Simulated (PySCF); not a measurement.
**NaLi (lithium sodium): N12-SX-D3(BJ)/aug-pc-2 (max memory mb 1860)**

Aim: the energy change on altering one bond length of NaLi (lithium sodium) at N12-SX-D3(BJ)/aug-pc-2 (max memory mb 1860), from 2 runs. Input form: a Python script.

Program for the calculation: PySCF 2.14.0.

**1. The structure to begin with**

NaLi has 2 atoms, charge 0, and is taken as a singlet. SMILES: `[Li][Na]`. Geometry: the measured bond length.

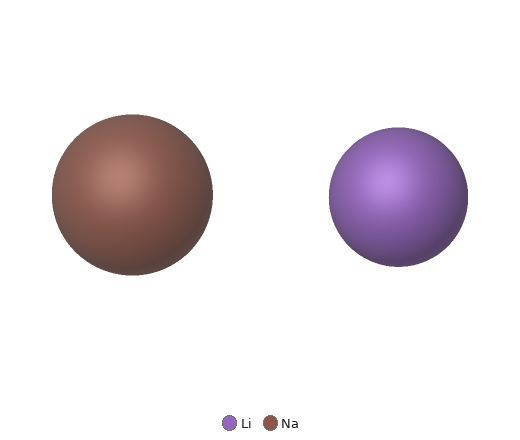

The structure, seen from a chosen angle (lithium purple, sodium brown).

**2. The response to a field at N12-SX-D3(BJ)/aug-pc-2 (max memory mb 1860)**

Input file job.py:

```python
# lithium sodium
import numpy
from pyscf import gto, dft
from pyscf.prop.polarizability import rks

mol = gto.M(
    atom='''
Li
Na 1 2.81
''',
    max_memory=1860,
    verbose=4,
    basis='aug-pc-2',
    charge=0,
    spin=0,
)

calc0 = dft.RKS(mol)
calc0.xc = 'n12-sx'
calc0.disp = 'd3bj'
calc0.kernel()

energy = calc0.e_tot
print(f'total energy: {energy:.8f} hartree')
pol = rks.Polarizability(calc0)
alpha = pol.polarizability()
print('isotropic polarizability %.4f bohr^3' % (numpy.trace(alpha) / 3))
alpha_w = pol.polarizability_with_freq(freq=0.0428)
```

On the command line:

```
$ OMP_NUM_THREADS=1 python job.py
```

The program printed:

```text
PySCF version 2.14.0

[INPUT] num. atoms = 2
[INPUT] num. electrons = 14
[INPUT] charge = 0
[INPUT] spin (= nelec alpha-beta = 2S) = 0
[INPUT] symmetry False subgroup None
[INPUT] Mole.unit = angstrom
[INPUT] Symbol           X                Y                Z      unit          X                Y                Z       unit  Magmom
[INPUT]  1 Li     0.000000000000   0.000000000000   0.000000000000 AA    0.000000000000   0.000000000000   0.000000000000 Bohr   0.0
[INPUT]  2 Na     2.810000000000   0.000000000000   0.000000000000 AA    5.310130410028   0.000000000000   0.000000000000 Bohr   0.0

nuclear repulsion = 6.21453664069751
number of shells = 6
number of NR pGTOs = 90
number of NR cGTOs = 52
basis = aug-pc-2
ecp = {}

******** <class 'pyscf.dft.rks.RKS'> ********
method = RKS
initial guess = minao
damping factor = 0
level_shift factor = 0
DIIS = <class 'pyscf.scf.diis.CDIIS'>
diis_start_cycle = 1
diis_space = 8
diis_damp = 0
SCF conv_tol = 1e-09
SCF conv_tol_grad = None
SCF max_cycles = 50
direct_scf = True
direct_scf_tol = 1e-13
XC library pyscf.dft.libxc version 7.0.0
    S. Lehtola, C. Steigemann, M. J.T. Oliveira, and M. A.L. Marques.,  SoftwareX 7, 1–5 (2018)
XC functionals = n12-sx
    R. Peverati and D. G. Truhlar.,  Phys. Chem. Chem. Phys. 14, 16187 (2012)
    R. Peverati and D. G. Truhlar.,  Phys. Chem. Chem. Phys. 14, 16187 (2012)
radial grids:
    Treutler-Ahlrichs [JCP 102, 346 (1995); DOI:10.1063/1.469408] (M4) radial grids

becke partition: Becke, JCP 88, 2547 (1988); DOI:10.1063/1.454033
pruning grids: <function nwchem_prune>
grids dens level: 3
symmetrized grids: False
atomic radii adjust function: <function treutler_atomic_radii_adjust>
small_rho_cutoff = 0
Set gradient conv threshold to 3.16228e-05
Initial guess from minao.
tot grids = 31824
Calc dispersion correction with DFTD3.
Parameters: xc=n12-sx, version=d3bj, atm=False
init E= -169.791630889337
  HOMO = -0.141136543304362  LUMO = -0.0681814463711152  gap/eV = 1.98521
cycle= 1 E= -169.808908904996  delta_E= -0.0173  |g|= 0.0741  |ddm|= 0.713
  HOMO = -0.105433165577339  LUMO = -0.0463880305065327  gap/eV = 1.60670
cycle= 2 E= -169.810749444091  delta_E= -0.00184  |g|= 0.035  |ddm|= 0.533
  HOMO = -0.11809770924719  LUMO = -0.0527887479422287  gap/eV = 1.77715
cycle= 3 E= -169.811908664972  delta_E= -0.00116  |g|= 0.0102  |ddm|=  0.3
  HOMO = -0.117768873814748  LUMO = -0.0525622331508382  gap/eV = 1.77436
cycle= 4 E= -169.812123481526  delta_E= -0.000215  |g|= 0.00127  |ddm|= 0.0532
  HOMO = -0.117272318230988  LUMO = -0.0523043395969149  gap/eV = 1.76787
cycle= 5 E= -169.81212482685  delta_E= -1.35e-06  |g|= 0.000187  |ddm|= 0.00644
  HOMO = -0.11727388941992  LUMO = -0.0523049786494427  gap/eV = 1.76789
cycle= 6 E= -169.812124845681  delta_E= -1.88e-08  |g|= 3.76e-05  |ddm|= 0.00179
  HOMO = -0.11726940940379  LUMO = -0.0523005211022536  gap/eV = 1.76789
cycle= 7 E= -169.812124847705  delta_E= -2.02e-09  |g|= 1.89e-06  |ddm|= 0.000161
  HOMO = -0.117269977936306  LUMO = -0.0523009120862463  gap/eV = 1.76790
cycle= 8 E= -169.812124847711  delta_E= -6.31e-12  |g|= 2.19e-07  |ddm|= 3.99e-05
  HOMO = -0.117269953103435  LUMO = -0.0523009116275759  gap/eV = 1.76790
Extra cycle  E= -169.812124847711  delta_E= 3.41e-13  |g|= 1.72e-07  |ddm|= 1.96e-06
converged SCF energy = -169.812124847711
total energy: -169.81212485 hartree
Isotropic polarizability 210.03132699
Polarizability anisotropy 96.4352853303
isotropic polarizability 210.0313 bohr^3
```

Wall time 63 s (1 thread of Arm Neoverse V2, shared host); peak memory 0.21 GiB.

**3. The distorted shape**

Input file job.py:

```python
import numpy
from pyscf import gto, dft
from pyscf.prop.polarizability import rks

mol = gto.Mole()
mol.atom = '''
Li
Na 1 2.981468
'''
mol.basis = 'aug-pc-2'
mol.max_memory = 1860
mol.charge = 0
mol.verbose = 4
mol.build()

ks = dft.RKS(mol, xc='n12-sx')
ks.disp = 'd3bj'
ks.kernel()

e_tot = ks.e_tot
print('E = %.10f Eh' % e_tot)
pol = rks.Polarizability(ks)
alpha = pol.polarizability()
print('isotropic polarizability %.4f bohr^3' % (numpy.trace(alpha) / 3))
alpha_w = pol.polarizability_with_freq(freq=0.0428)
```

On the command line:

```
$ OMP_NUM_THREADS=1 python job.py
```

The program printed:

```text
PySCF version 2.14.0

[INPUT] num. atoms = 2
[INPUT] num. electrons = 14
[INPUT] charge = 0
[INPUT] spin (= nelec alpha-beta = 2S) = 0
[INPUT] symmetry False subgroup None
[INPUT] Mole.unit = angstrom
[INPUT] Symbol           X                Y                Z      unit          X                Y                Z       unit  Magmom
[INPUT]  1 Li     0.000000000000   0.000000000000   0.000000000000 AA    0.000000000000   0.000000000000   0.000000000000 Bohr   0.0
[INPUT]  2 Na     2.981468000000   0.000000000000   0.000000000000 AA    5.634157969155   0.000000000000   0.000000000000 Bohr   0.0

nuclear repulsion = 5.85713076925863
number of shells = 6
number of NR pGTOs = 90
number of NR cGTOs = 52
basis = aug-pc-2
ecp = {}

******** <class 'pyscf.dft.rks.RKS'> ********
method = RKS
initial guess = minao
damping factor = 0
level_shift factor = 0
DIIS = <class 'pyscf.scf.diis.CDIIS'>
diis_start_cycle = 1
diis_space = 8
diis_damp = 0
SCF conv_tol = 1e-09
SCF conv_tol_grad = None
SCF max_cycles = 50
direct_scf = True
direct_scf_tol = 1e-13
XC library pyscf.dft.libxc version 7.0.0
    S. Lehtola, C. Steigemann, M. J.T. Oliveira, and M. A.L. Marques.,  SoftwareX 7, 1–5 (2018)
XC functionals = n12-sx
    R. Peverati and D. G. Truhlar.,  Phys. Chem. Chem. Phys. 14, 16187 (2012)
    R. Peverati and D. G. Truhlar.,  Phys. Chem. Chem. Phys. 14, 16187 (2012)
radial grids:
    Treutler-Ahlrichs [JCP 102, 346 (1995); DOI:10.1063/1.469408] (M4) radial grids

becke partition: Becke, JCP 88, 2547 (1988); DOI:10.1063/1.454033
pruning grids: <function nwchem_prune>
grids dens level: 3
symmetrized grids: False
atomic radii adjust function: <function treutler_atomic_radii_adjust>
small_rho_cutoff = 0
Set gradient conv threshold to 3.16228e-05
[... 1 set-up line as earlier in the session ...]
tot grids = 31824
Calc dispersion correction with DFTD3.
Parameters: xc=n12-sx, version=d3bj, atm=False
init E= -169.784544149359
  HOMO = -0.138313309437304  LUMO = -0.0695560408967055  gap/eV = 1.87098
cycle= 1 E= -169.808984019482  delta_E= -0.0244  |g|= 0.0742  |ddm|= 0.71
  HOMO = -0.103488718116187  LUMO = -0.0484410508013817  gap/eV = 1.49792
cycle= 2 E= -169.81069762487  delta_E= -0.00171  |g|= 0.0375  |ddm|= 0.522
  HOMO = -0.116229316467406  LUMO = -0.0549782977423301  gap/eV = 1.66673
cycle= 3 E= -169.812016536223  delta_E= -0.00132  |g|= 0.0129  |ddm|= 0.306
  HOMO = -0.116051440618927  LUMO = -0.0548553693669103  gap/eV = 1.66523
cycle= 4 E= -169.812370674602  delta_E= -0.000354  |g|= 0.00152  |ddm|= 0.0632
  HOMO = -0.115516732009  LUMO = -0.0545999527369574  gap/eV = 1.65763
cycle= 5 E= -169.812372826923  delta_E= -2.15e-06  |g|= 0.000208  |ddm|= 0.00556
  HOMO = -0.115531104833239  LUMO = -0.0546189284755147  gap/eV = 1.65750
cycle= 6 E= -169.812372859081  delta_E= -3.22e-08  |g|= 4.6e-05  |ddm|= 0.00291
  HOMO = -0.115526023470805  LUMO = -0.0546146496515694  gap/eV = 1.65748
cycle= 7 E= -169.812372862127  delta_E= -3.05e-09  |g|= 2.81e-06  |ddm|= 0.000211
  HOMO = -0.115527018340955  LUMO = -0.0546154675660868  gap/eV = 1.65749
cycle= 8 E= -169.81237286214  delta_E= -1.38e-11  |g|= 3.54e-07  |ddm|= 8.73e-05
  HOMO = -0.115526979456234  LUMO = -0.0546154835132509  gap/eV = 1.65749
Extra cycle  E= -169.81237286214  delta_E= -1.42e-13  |g|= 2.99e-07  |ddm|= 2.97e-06
converged SCF energy = -169.81237286214
E = -169.8123728621 Eh
Isotropic polarizability 221.900223672
Polarizability anisotropy 115.066006282
isotropic polarizability 221.9002 bohr^3
```

Wall time 64 s (1 thread of Arm Neoverse V2, shared host); peak memory 0.21 GiB.

**4. What came out**

Level: N12-SX-D3(BJ)/aug-pc-2 (max memory mb 1860).

| quantity | value |
| --- | --- |
| first shape: total energy | -169.81212 Eh |
| first shape: dipole moment | 0.25 D |
| first shape: HOMO energy | -3.19 eV |
| first shape: LUMO energy | -1.42 eV |
| first shape: HOMO–LUMO gap | 1.77 eV |
| first shape: dispersion energy | -2.56 kJ/mol |
| first shape: mean static polarisability | 210.0 bohr³ |
| first shape: mean polarisability at ω = 0.0428 Eh | 278.1 bohr³ |
| distorted shape: total energy | -169.81237 Eh |
| distorted shape: dipole moment | 0.29 D |
| distorted shape: HOMO energy | -3.14 eV |
| distorted shape: LUMO energy | -1.49 eV |
| distorted shape: HOMO–LUMO gap | 1.66 eV |
| distorted shape: dispersion energy | -2.62 kJ/mol |
| distorted shape: mean static polarisability | 221.9 bohr³ |
| distorted shape: mean polarisability at ω = 0.0428 Eh | 300.1 bohr³ |
| energy change with the Li1–Na2 bond stretched from 2.810 to 2.981 Å | -0.007 eV |

In words: With the Li1–Na2 bond stretched from 2.810 to 2.981 Å the energy falls by 0.01 eV (0.7 kJ/mol). The first shape isn't relaxed at this level, so the change isn't measured from a minimum.
